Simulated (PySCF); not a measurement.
**SiH2O (oxosilane): r2SCAN/STO-3G**

What is the vertical ionisation energy of SiH2O (oxosilane) at r2SCAN/STO-3G? 

The calculation is run with PySCF 2.14.0.

18 further runs of the same task are left out: 8 that didn't finish, 10 set aside as unsound or not needed.

## (1) The molecule

SiH2O has 4 atoms, charge 0, and is taken as a singlet. As SMILES, `O=[SiH2]`. The coordinates come from a PBE0-D4/def2-TZVP relaxation.

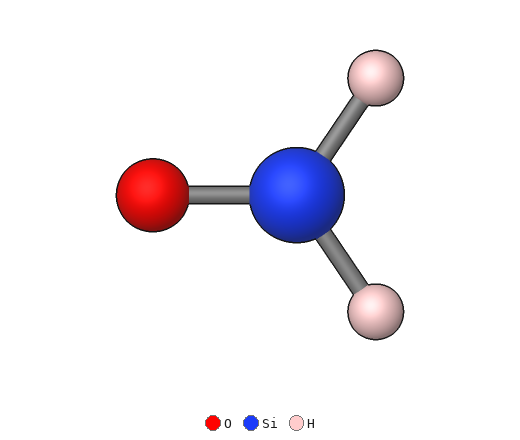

Viewed from a chosen angle; oxygen red, silicon blue, hydrogen pink.

## (2) The energy at r2SCAN/STO-3G

File calc.py:

```python
from pyscf import gto, dft

molecule = gto.Mole()
molecule.atom = '''
O     -0.283200     0.413500     1.469500
Si    -0.006700     0.009800     0.034900
H      0.439900    -1.346000    -0.376200
H     -0.150000     0.922700    -1.128300
'''
molecule.max_memory = 1860
molecule.verbose = 4
molecule.basis = 'sto-3g'
molecule.build()

myscf = dft.RKS(molecule, xc='r2scan')
myscf.conv_tol = 1e-10
myscf.grids.level = 5
myscf.kernel()
if not myscf.converged:
    myscf = myscf.newton().run(myscf.mo_coeff, myscf.mo_occ)

e_final = myscf.e_tot
print(f'total energy: {e_final:.8f} hartree')
```

Run with:

```bash
$ OMP_NUM_THREADS=1 python calc.py
```

Log:

```text
PySCF version 2.14.0

[INPUT] num. atoms = 4
[INPUT] num. electrons = 24
[INPUT] charge = 0
[INPUT] spin (= nelec alpha-beta = 2S) = 0
[INPUT] symmetry False subgroup None
[INPUT] Mole.unit = angstrom
[INPUT] Symbol           X                Y                Z      unit          X                Y                Z       unit  Magmom
[INPUT]  1 O     -0.283200000000   0.413500000000   1.469500000000 AA   -0.535170438477   0.781401752508   2.776952540048 Bohr   0.0
[INPUT]  2 Si    -0.006700000000   0.009800000000   0.034900000000 AA   -0.012661165035   0.018519316021   0.065951441747 Bohr   0.0
[INPUT]  3 H      0.439900000000  -1.346000000000  -0.376200000000 AA    0.831290522196  -2.543571363665  -0.710914968061 Bohr   0.0
[INPUT]  4 H     -0.150000000000   0.922700000000  -1.128300000000 AA   -0.283458918685   1.743650295136  -2.132177986347 Bohr   0.0

nuclear repulsion = 52.4847900192363
number of shells = 10
number of NR pGTOs = 48
number of NR cGTOs = 16
basis = sto-3g
ecp = {}

******** <class 'pyscf.dft.rks.RKS'> ********
method = RKS
initial guess = minao
damping factor = 0
level_shift factor = 0
DIIS = <class 'pyscf.scf.diis.CDIIS'>
diis_start_cycle = 1
diis_space = 8
diis_damp = 0
SCF conv_tol = 1e-10
SCF conv_tol_grad = None
SCF max_cycles = 50
direct_scf = True
direct_scf_tol = 1e-13
XC library pyscf.dft.libxc version 7.0.0
    S. Lehtola, C. Steigemann, M. J.T. Oliveira, and M. A.L. Marques.,  SoftwareX 7, 1–5 (2018)
XC functionals = r2scan
    J. W. Furness, A. D. Kaplan, J. Ning, J. P. Perdew, and J. Sun.,  J. Phys. Chem. Lett. 11, 8208-8215 (2020)
    J. W. Furness, A. D. Kaplan, J. Ning, J. P. Perdew, and J. Sun.,  J. Phys. Chem. Lett. 11, 9248-9248 (2020)
    J. W. Furness, A. D. Kaplan, J. Ning, J. P. Perdew, and J. Sun.,  J. Phys. Chem. Lett. 11, 8208-8215 (2020)
    J. W. Furness, A. D. Kaplan, J. Ning, J. P. Perdew, and J. Sun.,  J. Phys. Chem. Lett. 11, 9248-9248 (2020)
radial grids:
    Treutler-Ahlrichs [JCP 102, 346 (1995); DOI:10.1063/1.469408] (M4) radial grids

becke partition: Becke, JCP 88, 2547 (1988); DOI:10.1063/1.454033
pruning grids: <function nwchem_prune>
grids dens level: 5
symmetrized grids: False
atomic radii adjust function: <function treutler_atomic_radii_adjust>
small_rho_cutoff = 0
Set gradient conv threshold to 1e-05
Initial guess from minao.
tot grids = 133616
init E= -361.301841006265
  HOMO = -0.314174228773986  LUMO = -0.0271261175719579  gap/eV = 7.81098
cycle= 1 E= -361.07241429623  delta_E= 0.229  |g|= 0.791  |ddm|= 2.45
  HOMO = 0.159436396333351  LUMO = 0.198675888092766  gap/eV = 1.06776
cycle= 2 E= -356.440970896439  delta_E= 4.63  |g|= 3.78  |ddm|= 6.31
  HOMO = -0.00406920708188396  LUMO = 0.113101137889634  gap/eV = 3.18837
cycle= 3 E= -361.106962953863  delta_E= -4.67  |g|= 0.951  |ddm|= 4.91
  HOMO = -0.0448025561963397  LUMO = 0.0907721499384722  gap/eV = 3.68918
cycle= 4 E= -361.34034018905  delta_E= -0.233  |g|=  0.4  |ddm|= 0.674
  HOMO = -0.0714848634569276  LUMO = 0.0695062906919492  gap/eV = 3.83656
cycle= 5 E= -361.380876288882  delta_E= -0.0405  |g|= 0.175  |ddm|= 0.288
  HOMO = -0.0861113453815019  LUMO = 0.0660137815191301  gap/eV = 4.13954
cycle= 6 E= -361.390744311386  delta_E= -0.00987  |g|= 0.00355  |ddm|= 0.22
  HOMO = -0.0860478613441958  LUMO = 0.0667234711427293  gap/eV = 4.15712
cycle= 7 E= -361.390748874464  delta_E= -4.56e-06  |g|= 0.000821  |ddm|= 0.00615
  HOMO = -0.0861230203564321  LUMO = 0.0667320866932562  gap/eV = 4.15940
cycle= 8 E= -361.390749099282  delta_E= -2.25e-07  |g|= 4.61e-05  |ddm|= 0.00111
  HOMO = -0.0861183646942175  LUMO = 0.0667345268330359  gap/eV = 4.15934
cycle= 9 E= -361.390749100006  delta_E= -7.24e-10  |g|= 2.74e-06  |ddm|= 6.1e-05
  HOMO = -0.0861180761377848  LUMO = 0.0667346785969375  gap/eV = 4.15934
cycle= 10 E= -361.390749100009  delta_E= -3.01e-12  |g|= 9.55e-07  |ddm|= 7.49e-06
  HOMO = -0.0861185309213198  LUMO = 0.0667345236147645  gap/eV = 4.15934
Extra cycle  E= -361.390749100006  delta_E= 3.07e-12  |g|= 3.38e-06  |ddm|= 5.56e-06
converged SCF energy = -361.390749100006
total energy: -361.39074910 hartree
```

Run time: 2.5 s. Hardware: 1 thread of Arm Neoverse V2, shared host; peak memory 0.19 GiB.

## (3) The doublet cation, same level

File run.py:

```python
from pyscf import gto, dft

mol = gto.M(
    atom='''
O   -0.283200   0.413500   1.469500
Si  -0.006700   0.009800   0.034900
H    0.439900  -1.346000  -0.376200
H   -0.150000   0.922700  -1.128300
''',
    verbose=3,
    charge=1,
    spin=1,
    basis='sto-3g',
    max_memory=1860,
)

ks = dft.UKS(mol)
ks.xc = 'r2scan'
ks.conv_tol = 1e-10
ks.grids.level = 5
ks.kernel()
if not ks.converged:
    ks = ks.newton().run(ks.mo_coeff, ks.mo_occ)

e_tot = ks.e_tot
print('E = %.10f Eh' % e_tot)
```

Run with:

```bash
$ OMP_NUM_THREADS=1 python run.py
```

Log:

```text
converged SCF energy = -361.130804049479  <S^2> = 0.76364671  2S+1 = 2.0136005
E = -361.1308040495 Eh
```

Wall time 4.8 s (1 thread of Arm Neoverse V2, shared host); peak memory 0.2 GiB.

## (4) Results

Level: r2SCAN/STO-3G.

| quantity | value |
| --- | --- |
| singlet SiH2O: total energy | -361.39075 Eh |
| singlet SiH2O: dipole moment | 1.67 D |
| singlet SiH2O: HOMO energy | -2.34 eV |
| singlet SiH2O: LUMO energy | 1.82 eV |
| singlet SiH2O: HOMO–LUMO gap | 4.16 eV |
| doublet cation: total energy | -361.13080 Eh |
| doublet cation: HOMO energy (highest over α and β) | -14.85 eV |
| doublet cation: LUMO energy (lowest over α and β) | -11.36 eV |
| doublet cation: ⟨S²⟩ | 0.764 |
| vertical ionisation energy (to the doublet cation) | 7.073 eV |

In words: The vertical ionisation energy comes to 7.07 eV (163 kcal/mol). −ε(HOMO) before ionisation, 2.34 eV, is 4.73 eV below this ionisation energy. In a minimal basis such a difference can be off by several eV, whatever the method.
